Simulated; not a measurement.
## C₂HSi (charge −1): geometry relaxation

- system: C₂HSi, charge −1
- method: RKS PBE0-D4/def2-TZVPD

Figures and captions count atoms from 1; the log counts them from 0 in places.

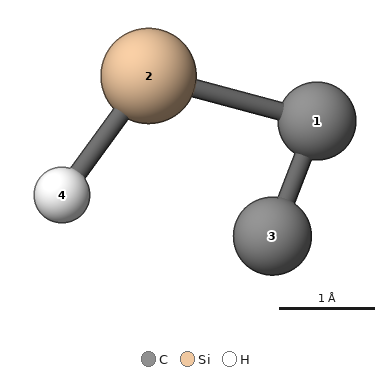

**Figure 1.** The input geometry (ball-and-stick view, seen at an oblique angle; atoms are numbered from 1 in the order of the input). Bond lengths as drawn: C–C 1.31 Å, C–Si 1.88 Å and H–Si 1.57 Å.

**The input**
```yaml
crystal:
  periodic: [false, false, false]
  atoms:
    - {symbol: C, position_ang: [-0.130853, -0.761831, 0.415531]}
    - {symbol: Si, position_ang: [1.565206, -0.308887, 1.097506]}
    - {symbol: C, position_ang: [-0.020956, 0.414367, -0.153241]}
    - {symbol: H, position_ang: [2.062354, 1.098191, 0.596912]}
basis:
  gaussian: {orbitals: def2-TZVPD}
total_charge: -1
hamiltonian: {xc: pbe0, dispersion: d4}
relax: {f_tol: 0.005, max_steps: 200}
```

Launch command:
```bash
dft run in.yaml --threads 2 --pin off --events-out ev --progress --plain --max-ram 4352MiB
```

**Output**
```
Functional definition: PBE0
  name "PBE0"
  cite "Adamo & Barone, J. Chem. Phys. 110, 6158 (1999) doi:10.1063/1.478522"
  cite "Perdew, Burke & Ernzerhof, Phys. Rev. Lett. 77, 3865 (1996) doi:10.1103/PhysRevLett.77.3865"
  parent pbe
  parameter a = 0.25
  parameter kappa = 0.804
  parameter beta = 0.06672455060314922
  exchange = (1 - a)*pbe_x(kappa = kappa, mu = beta*pi^2/3) + a*exact_x
  correlation = pbe_c(beta = beta)
695 factors; their error is unknown
mean field evaluation 1: about -9957.4300 eV, gradient 2.4e1 eV
mean field evaluation 2: about -9952.0473 eV, gradient 4.7e1 eV
mean field evaluation 4: about -9959.0668 eV, gradient 2.3e0 eV
mean field evaluation 8: about -9959.0815 eV, gradient 2.1e-2 eV
mean field evaluation 16: about -9959.0917 eV, gradient 4.8e-5 eV
mean field -9959.09171603 eV, -365.9898700491 hartree, gradient 4.8e-5 eV, S^2 0.000000; 0 other end points of the search recorded, 0 dependent functions left out
the calculation of the forces begins
reference -9959.09174367 eV, -365.9898710651 hartree; 14, 14 occupied and 112, 112 virtual orbitals, 695 factors
relax step   1: F+E_penalty+E_count = -9959.17652441 eV  Δ(F+E_penalty+E_count) = +0.000e0 eV  max|allowed force component| = 1.240e0 eV/Å  Δτ_max = 0.0000 Å  (28 SCF iters, accepted)
these checks for a lower state are left out or cut short: starts, cluster_reference, orbital_swaps, neighbouring_geometries, increment
695 factors; their error is unknown
mean field -9959.11206104 eV, -365.9906177145 hartree, gradient 1.0e-5 eV, S^2 0.000000; 0 other end points of the search recorded, 0 dependent functions left out
the calculation of the forces begins
reference -9959.11208873 eV, -365.9906187324 hartree; 14, 14 occupied and 112, 112 virtual orbitals, 695 factors
relax step   2: F+E_penalty+E_count = -9959.19683139 eV  Δ(F+E_penalty+E_count) = -2.031e-2 eV  max|allowed force component| = 3.525e-1 eV/Å  Δτ_max = 0.0107 Å  (34 SCF iters, accepted)
these checks for a lower state are left out or cut short: starts, cluster_reference, orbital_swaps, neighbouring_geometries, increment
695 factors; their error is unknown
mean field -9959.11500270 eV, -365.9907258185 hartree, gradient 9.6e-6 eV, S^2 0.000000; 0 other end points of the search recorded, 0 dependent functions left out
the calculation of the forces begins
reference -9959.11503039 eV, -365.9907268362 hartree; 14, 14 occupied and 112, 112 virtual orbitals, 695 factors
relax step   3: F+E_penalty+E_count = -9959.19978617 eV  Δ(F+E_penalty+E_count) = -2.955e-3 eV  max|allowed force component| = 2.513e-2 eV/Å  Δτ_max = 0.0089 Å  (34 SCF iters, accepted)
these checks for a lower state are left out or cut short: starts, cluster_reference, orbital_swaps, neighbouring_geometries, increment
695 factors; their error is unknown
mean field evaluation 32: about -9959.1034 eV, gradient 2.6e-1 eV
mean field -9959.11503598 eV, -365.9907270417 hartree, gradient 9.6e-6 eV, S^2 0.000000; 0 other end points of the search recorded, 0 dependent functions left out
the calculation of the forces begins
reference -9959.11506367 eV, -365.9907280591 hartree; 14, 14 occupied and 112, 112 virtual orbitals, 695 factors
relax step   4: F+E_penalty+E_count = -9959.19982354 eV  Δ(F+E_penalty+E_count) = -3.737e-5 eV  max|allowed force component| = 6.082e-3 eV/Å  Δτ_max = 0.0016 Å  (35 SCF iters, accepted)
these checks for a lower state are left out or cut short: starts, cluster_reference, orbital_swaps, neighbouring_geometries, increment
695 factors; their error is unknown
mean field -9959.11504192 eV, -365.9907272600 hartree, gradient 9.6e-6 eV, S^2 0.000000; 0 other end points of the search recorded, 0 dependent functions left out
the calculation of the forces begins
reference -9959.11506960 eV, -365.9907282773 hartree; 14, 14 occupied and 112, 112 virtual orbitals, 695 factors
relax step   5: F+E_penalty+E_count = -9959.19983024 eV  Δ(F+E_penalty+E_count) = -6.701e-6 eV  max|allowed force component| = 6.280e-3 eV/Å  Δτ_max = 0.0007 Å  (35 SCF iters, accepted)
these checks for a lower state are left out or cut short: starts, cluster_reference, orbital_swaps, neighbouring_geometries, increment
695 factors; their error is unknown
mean field -9959.11505000 eV, -365.9907275568 hartree, gradient 9.6e-6 eV, S^2 0.000000; 0 other end points of the search recorded, 0 dependent functions left out
the calculation of the forces begins
reference -9959.11507768 eV, -365.9907285741 hartree; 14, 14 occupied and 112, 112 virtual orbitals, 695 factors
relax step   6: F+E_penalty+E_count = -9959.19983693 eV  Δ(F+E_penalty+E_count) = -6.685e-6 eV  max|allowed force component| = 2.873e-3 eV/Å  Δτ_max = 0.0010 Å  (34 SCF iters, accepted)
695 factors; their error is unknown
mean field evaluation 64: about -9959.0993 eV, gradient 1.2e0 eV
```

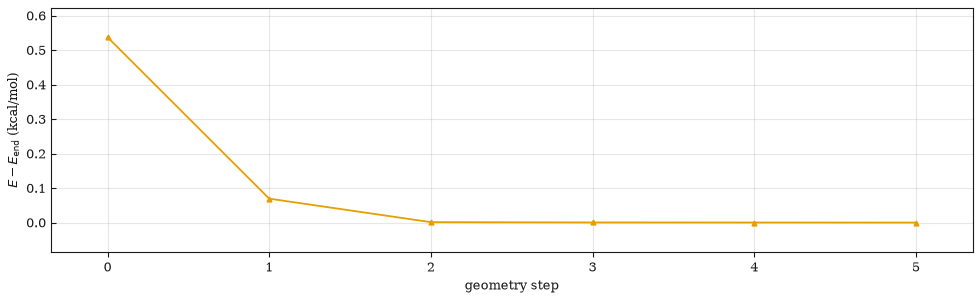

**Figure 2.** Progress of the relaxation, step by step (the first geometry is step 0 here and step 1 in the log).

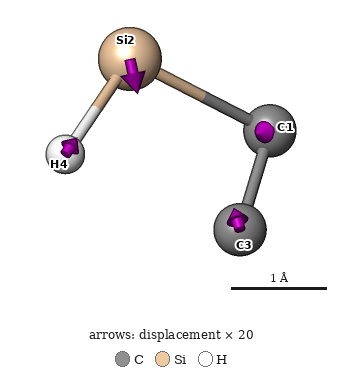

**Figure 3.** The starting structure with the displacements as pink arrows, magnified 20 times (ball-and-stick view, seen at a tilt). The two geometries are laid on each other by the best rigid fit. Over 5 geometry steps the energy falls by 0.54 kcal/mol. The largest force component goes from 1.2 to 0.0029 eV/Å. The atom that moves furthest after the best rigid fit is Si2 (0.019 Å). By element the largest moves are Si 0.019 Å, C 0.014 Å, H 0.012 Å. Among the contacts that change: C1–C3 1.311 → 1.289 Å, Si2–H4 1.574 → 1.552 Å, C1–Si2 1.883 → 1.862 Å. (Atoms are counted from 1 in the order of the input.)

```
mean field -9959.11505000 eV, -365.9907275568 hartree, gradient 9.6e-6 eV, S^2 0.000000; 1 other end points of the search recorded, 0 dependent functions left out
the calculation of the forces begins
reference -9959.11507768 eV, -365.9907285741 hartree; 14, 14 occupied and 112, 112 virtual orbitals, 695 factors
Total energy: -9959.19986461 eV, -365.9938444364 hartree
Atom 0 at    -0.123196    -0.750192     0.418333 Å, force    -0.001818    -0.000675    -0.000920 eV/Å
Atom 1 at     1.556409    -0.299409     1.083196 Å, force     0.002457     0.002873     0.000051 eV/Å
Atom 2 at    -0.015502     0.402616    -0.148142 Å, force    -0.000198    -0.000018     0.000153 eV/Å
Atom 3 at     2.058040     1.088826     0.603321 Å, force    -0.000441    -0.002180     0.000716 eV/Å
Dipole moment:     0.372915    -0.021903     0.213793 e Å
```

**Trajectory as extended XYZ (Å, eV, eV/Å), 6 frames, from step=1 to step=6**
```
4
Properties=species:S:1:pos:R:3:forces:R:3 step=1 energy=-9959.17652
C    -0.1309   -0.7618    0.4155    0.3960   1.2400  -0.4400
Si    1.5652   -0.3089    1.0975   -0.3047   0.2158  -0.2911
C    -0.0210    0.4144   -0.1532   -0.0131  -1.2134   0.6357
H     2.0624    1.0982    0.5969   -0.0782  -0.2423   0.0954
4
Properties=species:S:1:pos:R:3:forces:R:3 step=2 energy=-9959.19683
C    -0.1260   -0.7524    0.4162    0.1943   0.3525  -0.0824
Si    1.5632   -0.3032    1.0906   -0.2008   0.0588  -0.1430
C    -0.0191    0.4068   -0.1508    0.0210  -0.3400   0.1930
H     2.0576    1.0906    0.6007   -0.0145  -0.0712   0.0325
4
Properties=species:S:1:pos:R:3:forces:R:3 step=3 energy=-9959.19979
C    -0.1217   -0.7494    0.4177    0.0064  -0.0221   0.0164
Si    1.5576   -0.2995    1.0848   -0.0251  -0.0076  -0.0104
C    -0.0179    0.4032   -0.1489    0.0163   0.0192  -0.0024
H     2.0578    1.0876    0.6031    0.0025   0.0104  -0.0036
4
Properties=species:S:1:pos:R:3:forces:R:3 step=4 energy=-9959.19982
C    -0.1218   -0.7495    0.4182   -0.0061  -0.0054  -0.0001
Si    1.5569   -0.3000    1.0842   -0.0005   0.0042  -0.0028
C    -0.0164    0.4033   -0.1486    0.0046   0.0004   0.0020
H     2.0570    1.0880    0.6028    0.0020   0.0007   0.0009
4
Properties=species:S:1:pos:R:3:forces:R:3 step=5 energy=-9959.19983
C    -0.1223   -0.7497    0.4183   -0.0063  -0.0014  -0.0026
Si    1.5567   -0.2998    1.0838    0.0030   0.0047  -0.0010
C    -0.0162    0.4030   -0.1485    0.0031  -0.0022   0.0029
H     2.0575    1.0884    0.6031    0.0002  -0.0011   0.0007
4
Properties=species:S:1:pos:R:3:forces:R:3 step=6 energy=-9959.19984
C    -0.1232   -0.7502    0.4183   -0.0018  -0.0007  -0.0009
Si    1.5564   -0.2994    1.0832    0.0025   0.0029   0.0001
C    -0.0155    0.4026   -0.1481   -0.0002   0.0000   0.0002
H     2.0580    1.0888    0.6033   -0.0004  -0.0022   0.0007
```

**Results in brief**

| quantity | value |
| --- | --- |
| outcome | converged |
| total energy | −9959.1999 eV |
| mean-field energy | −9959.1151 eV |
| dispersion energy | −0.0848 eV |
| SCF solution under orbital rotations | stable |
| largest force (length of the vector) at the end | 0.004 eV/Å |
| hardware | 2 threads of Intel Xeon @ 2.50GHz, 11 GiB of memory available, shared host |
| wall time | 13 s (CPU time 24 s) |
| peak memory | 0.21 GiB |
